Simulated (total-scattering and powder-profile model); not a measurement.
# MnS₂: one structure, two pair distribution functions

MnS₂ (space group Pnnm, No. 58); a = 4.682 Å, b = 5.553 Å and c = 3.258 Å (computed by DFT). Both functions were computed from this structure, cut at Q = 18 Å⁻¹.

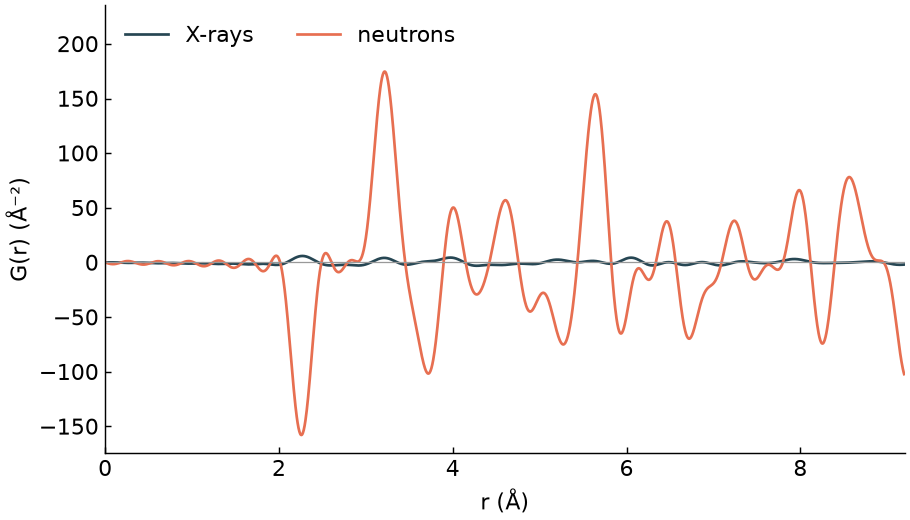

Every pair of atoms contributes at the same distance to both curves, but not with the same weight, since it counts by the product of what both atoms scatter. Mn–Mn pairs, nearest at 3.26 Å, have a weight of 1.73 with X-rays and 32.46 with neutrons (1 would be a pair of average scatterers). X-rays weigh atoms by their electrons (Mn 25 and S 16), neutrons by nuclear scattering lengths (Mn −3.7 fm and S 2.8 fm). Whether MnS₂ takes this structure at room conditions isn't tested here.
